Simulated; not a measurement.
**ZrO2 (Cubic zirconia, Fm-3m) under uniaxial strain along [110]**

Aim: how do the optical modes of ZrO2 (Cubic zirconia, Fm-3m) shift and split under this strain?

Program: an electronic-structure code. Level of theory: DFT LDA, scalar-relativistic, plane waves, PAW; PAW set soft_1. Results are calculated unless marked as measured.

The database entry behind the starting cell differs from later determinations by our own check (about 0.5 % short), so it need not match the best structure at ambient conditions.

## (1) The structure

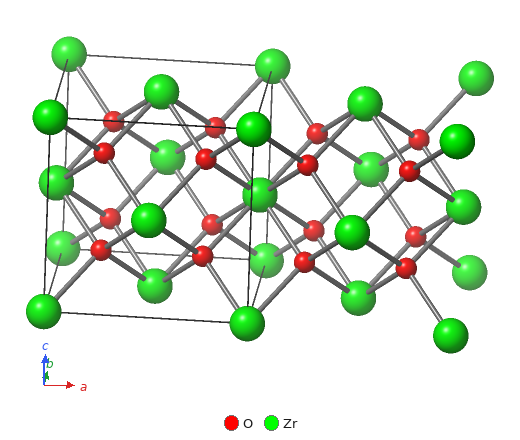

The cell as given, slightly off an axis (oxygen red, zirconium green). 2×1×1 cells are drawn. This picture shows the conventional cell, with its axes. Some periodic images of atoms are drawn too.

Structure file:

```cif
data_structure
_symmetry_space_group_name_H-M 'Fm-3m'
_symmetry_Int_Tables_number 225
_cell_length_a 5.0700
_cell_length_b 5.0700
_cell_length_c 5.0700
_cell_angle_alpha 90.000
_cell_angle_beta 90.000
_cell_angle_gamma 90.000
_cell_volume 130.32
loop_
_atom_site_label
_atom_site_type_symbol
_atom_site_symmetry_multiplicity
_atom_site_Wyckoff_symbol
_atom_site_fract_x
_atom_site_fract_y
_atom_site_fract_z
_atom_site_occupancy
O1 O 8 c 0.25000 0.75000 0.75000 1
Zr1 Zr 4 a 0.00000 0.00000 0.00000 1
```

## (2) Relaxation

The cell and atoms are relaxed, since residual forces and stress would shift the frequencies.

Contents of input.yaml:

```yaml
crystal:
  lattice:
    - [0.0, 2.535, 2.535]
    - [2.535, 0.0, 2.535]
    - [2.535, 2.535, 0.0]
  atoms:
    - { symbol: O, position: [0.25, 0.25, 0.25] }
    - { symbol: O, position: [0.75, 0.75, 0.75] }
    - { symbol: Zr, position: [0.0, 0.0, 0.0] }
kpoints:
  mp_grid: { grid: [8, 8, 8] }
hamiltonian:
  xc: lda
  pseudopotentials: { kind: paw, paw: { folder: soft_1 }, xc_functional: pbe }
scf:
  occupations: { method: gaussian, width: 0.02 }
output:
  forces: true
  stress: true
  eigenvalues: true
  write_density: true
  write_potential: true
  elf: true
  volumetric_format: npy
relax:
  adjacent_minimum: "off"
  f_tol: 0.005
  max_steps: 80
  cell: { stress_tol: 0.05 }
```

The run is started by

```
> dft run input.yaml --threads 4 --pin off --max-ram 10240MiB --backend cpu --events-out ev --progress --plain --runs-dir out
```

Numbers of over 12 decimals in the logs are rounded to 6 here.

The program printed:

```text
Engine: dft, x86_64-unknown-linux-gnu
Pseudopotentials: kind: paw
Pseudopotential: O, paw, valence charge 6, recommended cutoff 420 eV (normal), soft_1/O.paw
Pseudopotential: Zr, paw, valence charge 12, recommended cutoff 420 eV (normal), soft_1/Zr.paw
Functional definition: SPW92
  exchange = slater_x
  correlation = pw_c
Crystal: 3 atoms, lattice volume = 32.581 Å³
Basis set: ecut = 420 eV, 609 PW (Γ)
Bands: 16, of which v1, the nominal top of the filled ones, is band 12 counted from 1 (11 counted from 0)
Symmetry: 48 space group operations
Space group: Fm-3m (ITA 225), of the structure as read, at distance tolerance 3.2e-5 Å
k-points: 29 of 512
Non-local potential: O, projectors of the file, l = 0: 2, l = 1: 2, l = 2: 1
Non-local potential: Zr, projectors of the file, l = 0: 3, l = 1: 2, l = 2: 2, l = 3: 1
PAW form: soft (Blöchl's): semilocal exchange-correlation on the pseudo side does not see the compensation charge
PAW frozen core: O, regenerated for the run's functional, and the local potential with it (the file was generated under x = pbe(κ = 0.804, μ = 0.219515), c = pbe(β = 0.066725))
PAW frozen core: Zr, regenerated for the run's functional, and the local potential with it (the file was generated under x = pbe(κ = 0.804, μ = 0.219515), c = pbe(β = 0.066725))
PAW one-centre angular grid: O, 110 points (default); XC on 64 Gauss nodes
PAW one-centre angular grid: Zr, 590 points (default); XC on 64 Gauss nodes
Initial density: superposition of atomic densities (chi_scale 0.1, normalization cell, long waves kept (reshape's long-wave potential 0.00 eV rms))
Initial wavefunctions: pseudopotential atomic-orbital guess
Functional: x = slater, c = lda
SCF iter   1: F=—  HF=-5193.707898 eV  |F-HF|=—  |Δ(HF+E_count)|=         —  Δρ=5.36e-2  dr2=8.55e-1  ethr=3.10e-3  ⟨swp⟩=6.0  Hψ=2263  notcnv=0
preconditioner: auto → none  [insulator: Δε(μ)=3.636 eV  Ē_g=17.399 eV  σ=0.020 eV  W_gap=1.00  n_scr=14 (ndim 8)  ℏωp=30.5 eV  f_vac=0.000  D(μ)=0.00/eV (n_scr^D=0)  ε∞_Penn≈4.1]
SCF iter   2: F=—  HF=-5193.558566 eV  |F-HF|=—  |Δ(HF+E_count)|=   1.49e-1  Δρ=2.35e-2  dr2=1.11e-1  ethr=3.10e-3  ⟨swp⟩=2.2  Hψ=846  notcnv=0
SCF iter   3: F=—  HF=-5193.561492 eV  |F-HF|=—  |Δ(HF+E_count)|=   2.93e-3  Δρ=4.75e-3  dr2=7.11e-3  ethr=4.64e-4  ⟨swp⟩=2.0  Hψ=580  notcnv=0
SCF iter   4: F=—  HF=-5193.561435 eV  |F-HF|=—  |Δ(HF+E_count)|=   5.72e-5  Δρ=5.26e-4  dr2=3.10e-5  ethr=2.96e-5  ⟨swp⟩=2.0  Hψ=738  notcnv=0
SCF iter   5: F=—  HF=-5193.561464 eV  |F-HF|=—  |Δ(HF+E_count)|=   2.93e-5  Δρ=1.22e-4  dr2=1.28e-6  ethr=1.29e-7  ⟨swp⟩=2.4  Hψ=737  notcnv=0
SCF iter   6: F=-5193.561464 eV  HF=-5193.561464 eV  |F-HF|=1.84e-8  |Δ(HF+E_count)|=   3.75e-7  Δρ=1.01e-5  dr2=2.43e-8  ethr=4.17e-10  ⟨swp⟩=9.6  Hψ=3550  notcnv=0
SCF 1 converged in 6 iterations: F = -5193.561464 eV  dr2 = 2.43e-8
  greatest PAW one-centre occupation: 0.994 electrons in one spin orbital (limit 2), on the Zr atom at site 2 (counted from 0), in its partial waves of l = 0
relax step   1: F+E_penalty+E_count = -5193.56146431 eV  Δ(F+E_penalty+E_count) = +0.000e0 eV  max|allowed force component| = 3.662e-18 eV/Å  Δτ_max = 0.0000 Å  P = -6.628 GPa  Ω = 32.581 Å³  (6 SCF iters, dr2 threshold 1.00e-7 eV, accepted)
Crystal: 3 atoms, lattice volume = 31.612 Å³
Initial density: handed on by an earlier stage of this run
Initial wavefunctions: those handed on with the density
iter 1 solved again at ethr=2.95e-5 eV; its pass at ethr=3.10e-3 eV (dr2=7.08e-3 eV) is discarded
SCF iter   1: F=—  HF=-5193.584153 eV  |F-HF|=—  |Δ(HF+E_count)|=         —  Δρ=5.54e-3  dr2=7.55e-3  ethr=2.95e-5  ⟨swp⟩=1.0  Hψ=2962  notcnv=0
preconditioner: auto → none  [insulator: Δε(μ)=3.409 eV  Ē_g=17.456 eV  σ=0.020 eV  W_gap=1.00  n_scr=14 (ndim 8)  ℏωp=31.0 eV  f_vac=0.015  D(μ)=0.00/eV (n_scr^D=0)  ε∞_Penn≈4.1]
SCF iter   2: F=—  HF=-5193.582635 eV  |F-HF|=—  |Δ(HF+E_count)|=   1.52e-3  Δρ=3.17e-3  dr2=2.77e-3  ethr=2.95e-5  ⟨swp⟩=2.0  Hψ=811  notcnv=0
SCF iter   3: F=—  HF=-5193.581954 eV  |F-HF|=—  |Δ(HF+E_count)|=   6.81e-4  Δρ=7.45e-4  dr2=1.65e-4  ethr=1.15e-5  ⟨swp⟩=2.0  Hψ=765  notcnv=0
SCF iter   4: F=—  HF=-5193.581925 eV  |F-HF|=—  |Δ(HF+E_count)|=   2.93e-5  Δρ=1.91e-4  dr2=8.61e-6  ethr=6.88e-7  ⟨swp⟩=2.2  Hψ=712  notcnv=0
SCF iter   5: F=-5193.581925 eV  HF=-5193.581925 eV  |F-HF|=1.79e-8  |Δ(HF+E_count)|=   4.13e-7  Δρ=1.91e-5  dr2=5.66e-8  ethr=1.25e-9  ⟨swp⟩=6.8  Hψ=3108  notcnv=0
the search or the solves at the SCF's close seem to have found levels that the self-consistency loop had missed (the run counts 1). By its estimate they hold under 1e-12 electrons; where the run keeps them, the occupations were computed again with them
SCF 2 converged in 5 iterations: F = -5193.581925 eV  dr2 = 5.66e-8
relax step   2: F+E_penalty+E_count = -5193.58192533 eV  Δ(F+E_penalty+E_count) = -2.046e-2 eV  max|allowed force component| = 8.095e-18 eV/Å  Δτ_max = 0.0000 Å  P = +1.365 GPa  Ω = 31.612 Å³  energy of the carried Pulay correction = +3.936e-3 eV  (5 SCF iters, dr2 threshold 3.00e-7 eV, accepted)
Crystal: 3 atoms, lattice volume = 31.773 Å³
iter 1 solved again at ethr=1.16e-6 eV; its pass at ethr=3.10e-3 eV (dr2=2.77e-4 eV) is discarded
SCF iter   1: F=—  HF=-5193.581987 eV  |F-HF|=—  |Δ(HF+E_count)|=         —  Δρ=9.61e-4  dr2=2.26e-4  ethr=1.16e-6  ⟨swp⟩=2.0  Hψ=2617  notcnv=0
preconditioner: auto → none  [insulator: Δε(μ)=3.340 eV  Ē_g=17.397 eV  σ=0.020 eV  W_gap=1.00  n_scr=14 (ndim 8)  ℏωp=30.9 eV  f_vac=0.018  D(μ)=0.00/eV (n_scr^D=0)  ε∞_Penn≈4.2]
SCF iter   2: F=—  HF=-5193.581942 eV  |F-HF|=—  |Δ(HF+E_count)|=   4.57e-5  Δρ=5.50e-4  dr2=8.43e-5  ethr=9.43e-7  ⟨swp⟩=2.0  Hψ=695  notcnv=0
SCF iter   3: F=—  HF=-5193.581921 eV  |F-HF|=—  |Δ(HF+E_count)|=   2.09e-5  Δρ=1.25e-4  dr2=4.76e-6  ethr=3.51e-7  ⟨swp⟩=2.0  Hψ=648  notcnv=0
SCF iter   4: F=-5193.581920 eV  HF=-5193.581920 eV  |F-HF|=2.76e-8  |Δ(HF+E_count)|=   1.02e-6  Δρ=3.03e-5  dr2=2.17e-7  ethr=1.25e-9  ⟨swp⟩=6.8  Hψ=3122  notcnv=0
the search or the solves at the SCF's close seem to have found levels that the self-consistency loop had missed (the run counts 1). By its estimate they hold under 1e-12 electrons; where the run keeps them, the occupations were computed again with them
SCF 3 converged in 4 iterations: F = -5193.581920 eV  dr2 = 2.17e-7
relax step   3: F+E_penalty+E_count = -5193.58191957 eV  Δ(F+E_penalty+E_count) = +5.761e-6 eV  max|allowed force component| = 5.975e-18 eV/Å  Δτ_max = 0.0000 Å  P = -0.051 GPa  Ω = 31.773 Å³  energy of the carried Pulay correction = +3.272e-3 eV  (4 SCF iters, dr2 threshold 3.00e-7 eV, accepted)
[...]
relax step   4: F+E_penalty+E_count = -5193.58194446 eV  Δ(F+E_penalty+E_count) = -2.489e-5 eV  max|allowed force component| = 6.939e-18 eV/Å  Δτ_max = 0.0000 Å  P = -0.001 GPa  Ω = 31.768 Å³  energy of the carried Pulay correction = +3.296e-3 eV  (4 SCF iters, dr2 threshold 6.46e-9 eV, accepted)
[...]
relax step   5: F+E_penalty+E_count = -5193.57927600 eV  Δ(F+E_penalty+E_count) = +2.668e-3 eV  max|allowed force component| = 5.975e-18 eV/Å  Δτ_max = 0.0000 Å  P = -0.161 GPa  Ω = 31.768 Å³  stress off target by 1.61e-1 GPa  SCF on the basis re-selected at this cell (its energy is not comparable with the rows above)  (6 SCF iters)
[...]
relax step   6: F+E_penalty+E_count = -5193.57935974 eV  Δ(F+E_penalty+E_count) = -8.374e-5 eV  max|allowed force component| = 4.626e-18 eV/Å  Δτ_max = 0.0000 Å  P = -0.002 GPa  Ω = 31.749 Å³  energy of the carried Pulay correction = +7.434e-5 eV  (4 SCF iters, dr2 threshold 6.49e-8 eV, accepted)
iter 1 solved again at ethr=3.15e-8 eV; its pass at ethr=3.10e-3 eV (dr2=7.57e-6 eV) is discarded
SCF iter   1: F=—  HF=-5193.579283 eV  |F-HF|=—  |Δ(HF+E_count)|=         —  Δρ=6.33e-6  dr2=3.84e-9  ethr=3.15e-8  ⟨swp⟩=3.3  Hψ=3891  notcnv=0
preconditioner: auto → none  [insulator: Δε(μ)=3.351 eV  Ē_g=17.406 eV  σ=0.020 eV  W_gap=1.00  n_scr=14 (ndim 8)  ℏωp=30.9 eV  f_vac=0.016  D(μ)=0.00/eV (n_scr^D=0)  ε∞_Penn≈4.2]
SCF iter   2: F=—  HF=-5193.579282 eV  |F-HF|=—  |Δ(HF+E_count)|=   6.57e-7  Δρ=2.82e-6  dr2=1.04e-9  ethr=1.60e-11  ⟨swp⟩=2.1  Hψ=813  notcnv=0
SCF iter   3: F=—  HF=-5193.579282 eV  |F-HF|=—  |Δ(HF+E_count)|=  1.20e-10  Δρ=1.92e-6  dr2=8.79e-10  ethr=4.33e-12  ⟨swp⟩=2.0  Hψ=692  notcnv=0
SCF iter   4: F=-5193.579282 eV  HF=-5193.579282 eV  |F-HF|=2.73e-12  |Δ(HF+E_count)|=  2.26e-10  Δρ=1.55e-7  dr2=5.11e-12  ethr=1.00e-12  ⟨swp⟩=4.7  Hψ=2301  notcnv=0
SCF 7 converged in 4 iterations: F = -5193.579282 eV  dr2 = 5.11e-12
relax step   7: F+E_penalty+E_count = -5193.57928237 eV  Δ(F+E_penalty+E_count) = +7.738e-5 eV  max|allowed force component| = 4.530e-18 eV/Å  Δτ_max = 0.0000 Å  P = -0.004 GPa  Ω = 31.749 Å³  stress off target by 3.86e-3 GPa  SCF on the basis re-selected at this cell (its energy is not comparable with the rows above)  (4 SCF iters)
basis re-selected at this cell: Δ(F+E_penalty+E_count) = +7.738e-5 eV, ΔP = -0.002 GPa vs the last step (what re-selecting the basis moved, of the pressure what is left beyond the Pulay correction that the steps carried, after the strain that the cell walked since its last selection, with what the two solves' SCF thresholds leave and, on support functions, any second-order correction that the steps lacked; it is no m [...]
SCF converged after 4 iterations
Free energy (F): -5193.579282 eV
Harris-Foulkes:  -5193.579282 eV  (|F-HF|=2.73e-12)
Internal energy: -5193.579282 eV  (E = F + TS)
E sigma→0 (E₀):  -5193.579282 eV
Fermi energy:    14.034376 eV
--- Per-component energies (eV) ---
  E_band       = -54.017333
  E_kinetic    = 656.380943
  E_local      = -1086.288631  (includes V_loc(G=0)·N_el)
  E_nonlocal   = 184.507490
  E_hartree    = 372.098854
  E_xc         = -297.195299
  E_vxc        = -367.193009  (∫ρ·V_xc dr)
  E_paw        = -3161.914062  (= ΣΔE_a)
  E_vpaw       = -185.623453  (= ΣTr[D̂ρ^β])
  E_aug_tail   = 0.001576  (compensation charges beyond the density's cutoff)
  E_ewald      = -1861.734396
  E_core_change = 0.564243  (= ΣΔE_core)
  E_smearing   = -0.000000  (= −TS)
  E_closure    = -0.000000  (closes the sum)
  Σ components = -5193.579282   (vs F -5193.579282, Δ=0.00e0)
--- Forces (eV/Å), atoms counted from 1 ---
  atom   1  O     -0.00000000     0.00000000    -0.00000000
  atom   2  O      0.00000000    -0.00000000     0.00000000
  atom   3  Zr     0.00000000     0.00000000    -0.00000000
  max |Σ_I F_I| component: 1.16e-18 eV/Å
--- Stress (GPa, compression-positive) ---
       -0.003859       0.000000      -0.000000
       -0.000000      -0.003859      -0.000000
       -0.000000       0.000000      -0.003859
  P = ⅓ Tr σ = -0.0039 GPa (-0.039 kbar)
--- Band table (eV; the first three rows and the last of 29) ---
  k-point 0: bands = [... 8 lower, 6.8559, 11.8030, 11.8030, 11.8030, 15.7098, 15.7098, 19.0098, 22.2153]
  k-point 1: bands = [... 8 lower, 7.3149, 11.4274, 11.5001, 11.5001, 16.0287, 16.0287, 19.4762, 21.6399]
  k-point 2: bands = [... 8 lower, 8.3771, 10.6801, 10.9870, 10.9870, 16.4817, 16.4817, 19.3484, 21.4990]
  k-point 28: bands = [... 8 lower, 9.8958, 9.8958, 10.9221, 12.1445, 16.8666, 17.0417, 19.0002, 19.0002]
--- Relaxed structure (5 steps of the walk, 5 accepted, 2 SCFs on fresh bases) ---
  F+E_penalty+E_count = -5193.57928237 eV   max|allowed force component| = 4.530e-18 eV/Å   (the final SCF, on the basis selected at the relaxed cell)
  cell:  # Å, volume = 31.7490 Å³
    - [0, 2.513237, 2.513237]
    - [2.513237, 0, 2.513237]
    - [2.513237, 2.513237, 0]
  atoms:
    - { symbol: O, position: [0.25, 0.25, 0.25] }
    - { symbol: O, position: [0.750000, 0.750000, 0.750000] }
    - { symbol: Zr, position: [0, 0, 0] }
```

It took 19 s on 4 threads of Intel Xeon at 2.50GHz (Skylake/Cascade Lake), shared host; peak memory 0.34 GiB.

Step by step:

```
step  energy less that of the first step (eV)  largest force component (eV/Å)  pressure (GPa)  volume (Å³)
   1                                   0.0000                          0.0000           -6.63        32.58
   2                                  -0.0205                          0.0000            1.36        31.61
   3                                  -0.0205                          0.0000           -0.05        31.77
   4                                  -0.0205                          0.0000            0.00        31.77
  5*                                  -0.0178                          0.0000           -0.16        31.77
   6                                  -0.0179                          0.0000            0.00        31.75
  7*                                  -0.0178                          0.0000            0.00        31.75
```

Relaxation steps marked * repeat the geometry before them on a plane-wave basis chosen anew for their cell, so energy and pressure can jump there.

Forces are held to the 48 operations that the run works with; a distortion that breaks them can't arise in this run.

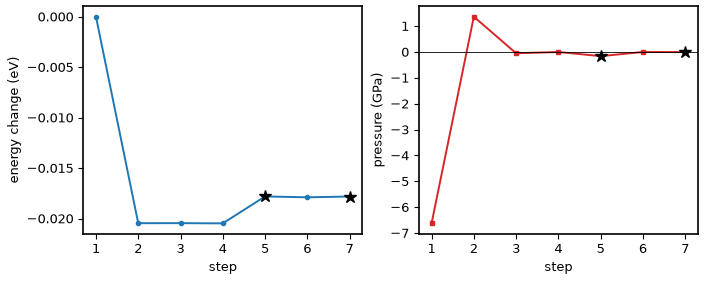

Energy and pressure along the relaxation. Stars mark steps on a basis chosen anew.

```
conventional cell, symmetrised  before  after  change
                         a (Å)   5.070  5.026  -0.9 %
                         b (Å)   5.070  5.026  -0.9 %
                         c (Å)   5.070  5.026  -0.9 %
              volume (Å³/atom)   10.86  10.58  -2.6 %
```

The relaxed structure:

```xyz
3
Lattice="0.0000 2.5132 2.5132 2.5132 0.0000 2.5132 2.5132 2.5132 0.0000" Properties=species:S:1:pos:R:3 pbc="T T T"
O     1.2566    1.2566    1.2566
O     3.7699    3.7699    3.7699
Zr    0.0000    0.0000    0.0000
```

This step gave:

- pressure: -0.003859 GPa
- gap on the k-mesh: 3.351 eV
- volume per atom: 10.58 Å³

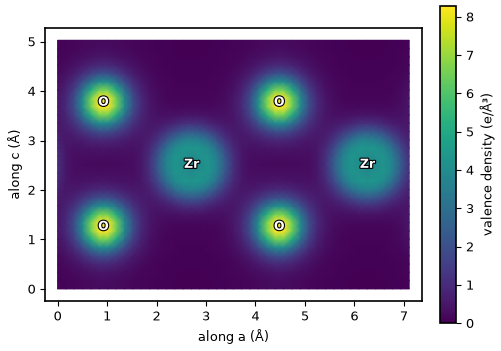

Valence density in the ac plane of a cell with a along [110], b along [-110] and c along [001] of the cube at fractional y = 0.000, with atoms of O and Zr within 0.2 Å of it. It is the smooth field of the valence electrons, not physical close to the nuclei. The map starts off the cell's origin, so that atoms lie inside it.

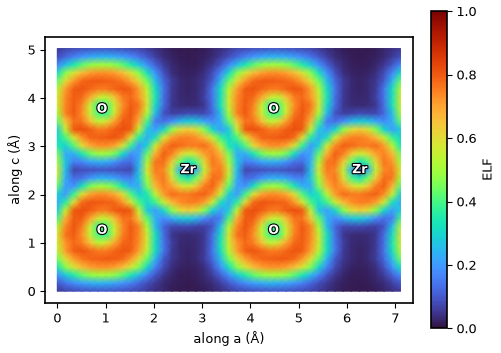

ELF in the ac plane of a cell with a along [110], b along [-110] and c along [001] of the cube at fractional y = 0.000, with atoms of O and Zr within 0.2 Å of it. It is the smooth field of the valence electrons, not physical close to the nuclei. The map starts off the cell's origin, so that atoms lie inside it.

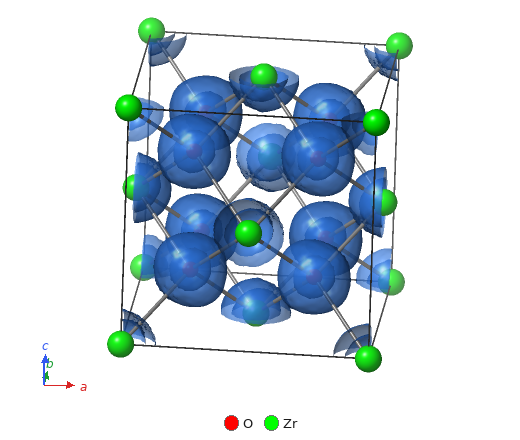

Surface of ELF = 0.74.

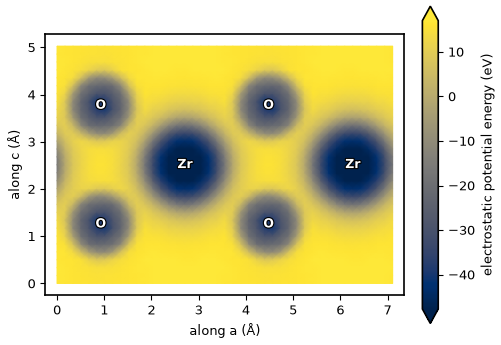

Electrostatic potential energy in the ac plane of a cell with a along [110], b along [-110] and c along [001] of the cube at fractional y = 0.000, with atoms of O and Zr within 0.2 Å of it. With pseudopotentials it is smooth inside the atoms' cores, unlike the true potential. The map starts off the cell's origin, so that atoms lie inside it.

In this step the volume went from 10.86 to 10.58 Å³/atom.

## (3) Tight relaxation

Phonons need small forces and stress, so the relaxation is finished with tight tolerances on 8×8×8 k points.

input.yaml, the sections that differ from step 2:

```yaml
crystal:
  lattice:
    - [0.0, 2.5132368713, 2.5132368713]
    - [2.5132368713, 0.0, 2.5132368713]
    - [2.5132368713, 2.5132368713, 0.0]
  atoms:
    - { symbol: O, position: [0.25, 0.25, 0.25] }
    - { symbol: O, position: [0.75, 0.75, 0.75] }
    - { symbol: Zr, position: [0.0, 0.0, 0.0] }
scf:
  occupations: { method: fixed }
output:
  forces: true
  stress: true
  eigenvalues: true
relax:
  adjacent_minimum: "off"
  f_tol: 0.001
  max_steps: 60
  cell: { stress_tol: 0.01 }
# kpoints, hamiltonian: as in step 2
```

The program printed:

```text
[...]
Crystal: 3 atoms, lattice volume = 31.749 Å³
Basis set: ecut = 420 eV, 609 PW (Γ)
Bands: 16, of which v1, the nominal top of the filled ones, is band 12 counted from 1 (11 counted from 0)
Symmetry: 48 space group operations
[...]
k-points: 29 of 512
[...]
--- Relaxed structure (1 steps of the walk, 1 accepted, 1 SCFs on fresh bases) ---
[...]
cell:  # Å, volume = 31.7490 Å³
    - [0.0, 2.5132368713, 2.5132368713]
    - [2.5132368713, 0.0, 2.5132368713]
    - [2.5132368713, 2.5132368713, 0.0]
  atoms:
    - { symbol: O, position: [0.250000, 0.250000, 0.250000] }
    - { symbol: O, position: [0.75, 0.75, 0.75] }
    - { symbol: Zr, position: [0.0, 0.0, 0.0] }
[key lines of the parts left out:]
SCF converged after 5 iterations
Free energy (F): -5193.579282 eV
Fermi energy:    12.358905 eV
P = ⅓ Tr σ = -0.0039 GPa (-0.039 kbar)
```

It took 5.7 s on 4 threads; peak memory 0.31 GiB; 5.4 s of CPU time.

Little changed from the start: no atom moved by 0.005 Å and no cell edge by 0.1 %.

Numbers from this step:

```
pressure : -0.003865 GPa
```

The forces vanish by symmetry and the pressure is -0.004 GPa, within the tolerances set. The cell now holds 10.58 Å³/atom.

(Part 1 of 3 ends here.)

[Logs are printed without paths, hosts, clocks, repeated set-up lines and the standing remarks that a program may print on its own settings, such as how far it seeks lower states.]

[Hosts, paths, dates, database ids (printed as entryN), source tags and the programs' standing remarks are cut or masked in the printed files.]
